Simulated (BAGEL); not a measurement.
# C2H3FO (acetyl fluoride) at HF/6-31G(d) (density fitting with cc-pvqz-jkfit, spherical functions)

Aim: the vertical singlet–triplet gap of C2H3FO (acetyl fluoride) at HF/6-31G* (density fitting with cc-pvqz-jkfit, spherical functions), from 2 runs. 

The calculation is run with BAGEL 1.2.2.

**The experiment to reproduce.**

From NIST CCCBDB, for the gas: dipole moment 2.96 D.

The results are compared with them further down.

**1. The system as given**

C2H3FO has 7 atoms, charge 0, and is taken as a singlet. As SMILES, `CC(=O)F`. The shape is that of a PBE0-D4/def2-TZVP optimisation.

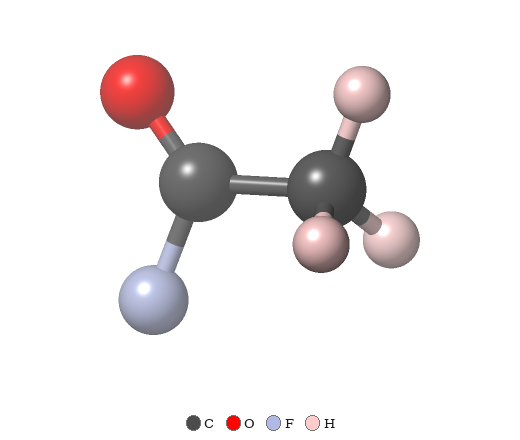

Viewed from a chosen angle; carbon dark grey, oxygen red, fluorine light blue, hydrogen pink.

**2. A single-point energy at HF/6-31G(d) (density fitting with cc-pvqz-jkfit, spherical functions)**

Contents of input.json:

```json
{ "bagel": [

{
  "title": "molecule",
  "basis": "6-31gs.json",
  "df_basis": "cc-pvqz-jkfit",
  "angstrom": true,
  "geometry": [
    { "atom": "C", "xyz": [    0.485310,    0.015050,    0.443640 ] },
    { "atom": "C", "xyz": [   -0.694890,   -0.034350,   -0.460580 ] },
    { "atom": "O", "xyz": [   -1.835410,   -0.165690,   -0.191770 ] },
    { "atom": "F", "xyz": [   -0.310690,    0.097630,   -1.749400 ] },
    { "atom": "H", "xyz": [    0.165320,   -0.091900,    1.476660 ] },
    { "atom": "H", "xyz": [    1.180650,   -0.783140,    0.176830 ] },
    { "atom": "H", "xyz": [    1.009710,    0.962410,    0.304610 ] }
  ]
},
{
  "title": "hf"
},
{
  "title": "print",
  "file": "orbitals.molden",
  "orbitals": true
}

]}
```

The basis set 6-31G* is read from a file made from the Basis Set Exchange's data (not shown).

Launch:

```console
BAGEL_NUM_THREADS=1 BAGEL input.json > input.out
```

Standard output:

```text
* using 1 threads per process

  ===============================================================
  ===============================================================

  *** Geometry ***

  { "atom" : "C", "xyz" : [      0.917103,      0.028440,      0.838358 ] },
  { "atom" : "C", "xyz" : [     -1.313152,     -0.064912,     -0.870370 ] },
  { "atom" : "O", "xyz" : [     -3.468422,     -0.313109,     -0.362393 ] },
  { "atom" : "F", "xyz" : [     -0.587119,      0.184494,     -3.305887 ] },
  { "atom" : "H", "xyz" : [      0.312410,     -0.173666,      2.790483 ] },
  { "atom" : "H", "xyz" : [      2.231105,     -1.479920,      0.334160 ] },
  { "atom" : "H", "xyz" : [      1.908075,      1.818691,      0.575629 ] },

  Number of auxiliary basis functions:      577

  Since a DF basis is specified, we compute 2- and 3-index integrals:
    o Being stored without compression. Storage requirement is 0.018 GB

  Number of basis functions:       62
  Number of electrons      :       32

    * METHOD: MOLECULE                             0.21

  *** RHF ***

  === Nuclear Repulsion ===
   119.2333009203

      * DIIS with orbital gradients will be used.

  === RHF iteration (6-31gs.json) ===
      0       -251.56702154          0.02841790           0.03
      1       -251.69810973          0.02100526           0.03
      2       -251.79306496          0.00234562           0.03
      3       -251.79514479          0.00109920           0.03
      4       -251.79559435          0.00031595           0.03
      5       -251.79566307          0.00015870           0.03
      6       -251.79568076          0.00006373           0.03
      7       -251.79568428          0.00001422           0.03
      8       -251.79568436          0.00000702           0.03
      9       -251.79568438          0.00000209           0.03
     10       -251.79568438          0.00000083           0.03
     11       -251.79568438          0.00000022           0.03
     12       -251.79568438          0.00000010           0.03
     13       -251.79568438          0.00000004           0.03
     14       -251.79568438          0.00000001           0.03
     15       -251.79568438          0.00000001           0.03
    * SCF iteration converged.

    * Permanent dipole moment:
           (   -1.127386,    -0.070665,    -0.542574) a.u.

    * METHOD: HF                                   0.53

    * METHOD: PRINT                                0.00

  ===============================================================
```

Run time: 1.1 s. Hardware: 1 thread of Intel Xeon 6975P-C (Granite Rapids), shared host; peak memory 0.091 GiB.

**3. The triplet at the same level**

Contents of hf.json:

```json
{ "bagel": [

{
  "title": "molecule",
  "basis": "6-31gs.json",
  "df_basis": "cc-pvqz-jkfit",
  "angstrom": true,
  "geometry": [
    { "atom": "C", "xyz": [       0.485310,       0.015050,       0.443640 ] },
    { "atom": "C", "xyz": [      -0.694890,      -0.034350,      -0.460580 ] },
    { "atom": "O", "xyz": [      -1.835410,      -0.165690,      -0.191770 ] },
    { "atom": "F", "xyz": [      -0.310690,       0.097630,      -1.749400 ] },
    { "atom": "H", "xyz": [       0.165320,      -0.091900,       1.476660 ] },
    { "atom": "H", "xyz": [       1.180650,      -0.783140,       0.176830 ] },
    { "atom": "H", "xyz": [       1.009710,       0.962410,       0.304610 ] }
  ]
},

{
  "title": "uhf",
  "charge": 0,
  "nopen": 2
},

{
  "title": "print",
  "file": "orbitals.molden",
  "orbitals": true
}

]}
```

The basis set 6-31G* is read from a file made from the Basis Set Exchange's data (not shown).

Launch:

```console
BAGEL_NUM_THREADS=1 BAGEL hf.json > hf.out
```

Standard output:

```text
* using 1 threads per process

  ===============================================================
  ===============================================================

  *** Geometry ***

  { "atom" : "C", "xyz" : [      0.917103,      0.028440,      0.838358 ] },
  { "atom" : "C", "xyz" : [     -1.313152,     -0.064912,     -0.870370 ] },
  { "atom" : "O", "xyz" : [     -3.468422,     -0.313109,     -0.362393 ] },
  { "atom" : "F", "xyz" : [     -0.587119,      0.184494,     -3.305887 ] },
  { "atom" : "H", "xyz" : [      0.312410,     -0.173666,      2.790483 ] },
  { "atom" : "H", "xyz" : [      2.231105,     -1.479920,      0.334160 ] },
  { "atom" : "H", "xyz" : [      1.908075,      1.818691,      0.575629 ] },

  Number of auxiliary basis functions:      577

  Since a DF basis is specified, we compute 2- and 3-index integrals:
    o Being stored without compression. Storage requirement is 0.018 GB

  Number of basis functions:       62
  Number of electrons      :       32

    * METHOD: MOLECULE                             0.20

  *** Open-shell HF ***

  === Nuclear Repulsion ===
   119.2333009203

      * DIIS with orbital gradients will be used.

  === UHF iteration (6-31gs.json) ===
      0       -251.37572597          0.04394420           0.06
      1       -251.52540849          0.03083700           0.06
      2       -251.58403831          0.01785104           0.06
      3       -251.61263579          0.00445839           0.06
      4       -251.62218902          0.00192285           0.06
      5       -251.62405706          0.00109650           0.06
      6       -251.62482299          0.00066698           0.07
      7       -251.62518547          0.00041562           0.07
      8       -251.62534620          0.00021824           0.06
      9       -251.62538714          0.00008378           0.06
     10       -251.62539291          0.00002838           0.06
     11       -251.62539403          0.00001293           0.06
     12       -251.62539439          0.00000542           0.06
     13       -251.62539447          0.00000294           0.06
     14       -251.62539449          0.00000184           0.06
     15       -251.62539450          0.00000118           0.05
     16       -251.62539450          0.00000067           0.05
     17       -251.62539450          0.00000040           0.05
     18       -251.62539450          0.00000026           0.05
     19       -251.62539450          0.00000010           0.06
     20       -251.62539450          0.00000004           0.05
     21       -251.62539450          0.00000003           0.06
     22       -251.62539450          0.00000002           0.07
     23       -251.62539450          0.00000001           0.06
    * SCF iteration converged.

    * S^2 (UHF) is 2.0170

    * Permanent dipole moment:
           (   -0.274227,     0.015673,    -0.581107) a.u.

    * METHOD: UHF                                  1.50

    * METHOD: PRINT                                0.00

  ===============================================================
```

Wall time 2 s (1 thread of Intel Xeon 6975P-C (Granite Rapids), shared host); peak memory 0.09 GiB.

**4. What came out**

At HF/6-31G* (density fitting with cc-pvqz-jkfit, spherical functions):

| quantity | value |
| --- | --- |
| singlet: total energy | -251.79568 Eh |
| singlet: dipole moment | 3.19 D |
| singlet: HOMO energy | -13.19 eV |
| singlet: LUMO energy | 4.47 eV |
| singlet: HOMO–LUMO gap | 17.66 eV |
| triplet: total energy | -251.62539 Eh |
| triplet: dipole moment | 1.63 D |
| triplet: ⟨S²⟩ | 2.017 |
| vertical energy of the triplet above the singlet | 4.634 eV |

At this shape the triplet lies 4.63 eV (107 kcal/mol) above the singlet. At HF/6-31G*: The measured dipole moment is 2.96 D (NIST CCCBDB); the computed value is 0.23 D (8 %) too high.
